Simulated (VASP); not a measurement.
# TiAl: density of states

TiAl in the cubic space group Pm3̄m, a = 3.152 Å. Computed with PBEsol in VASP (10 × 10 × 10 k-points). The cell was relaxed with PBEsol. Zero is the Fermi level.

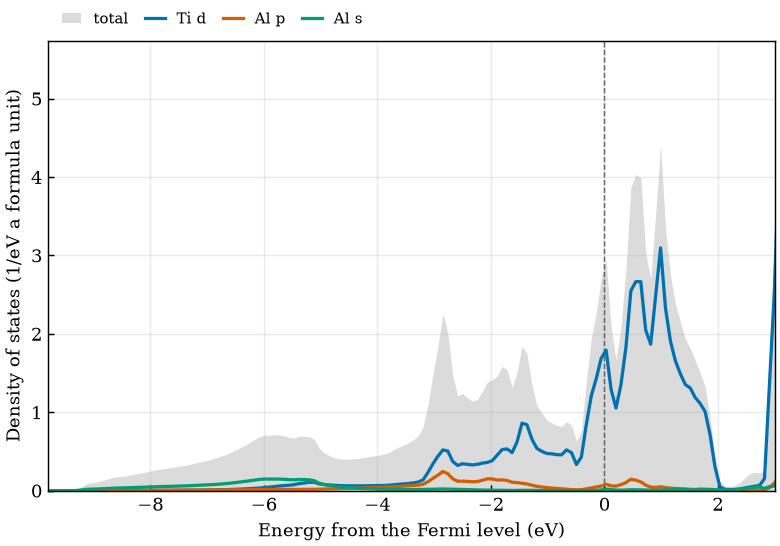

The density of states at the Fermi level is 3.2 per eV and formula unit; within 0.3 eV of it the states are mostly Ti d (about 60 %). That is more than the 1.3 that the 2 eV below average. From about −9.3 eV up to zero the filled states follow one another without a break and hold 7 electrons a formula unit. The run's other 8 electrons a formula unit lie deeper. Shares are parts of the total, and like the curves by orbital they count only what lies inside spheres round the atoms. Whether TiAl takes this structure at room conditions isn't tested here.

The run (VASP, SCF and DOS, PBEsol, TiAl, 2 atoms, k-mesh 10×10×10, cutoff 400 eV) took 13 s on 2 MPI ranks of AMD EPYC 7R43 (Zen 3), shared host.
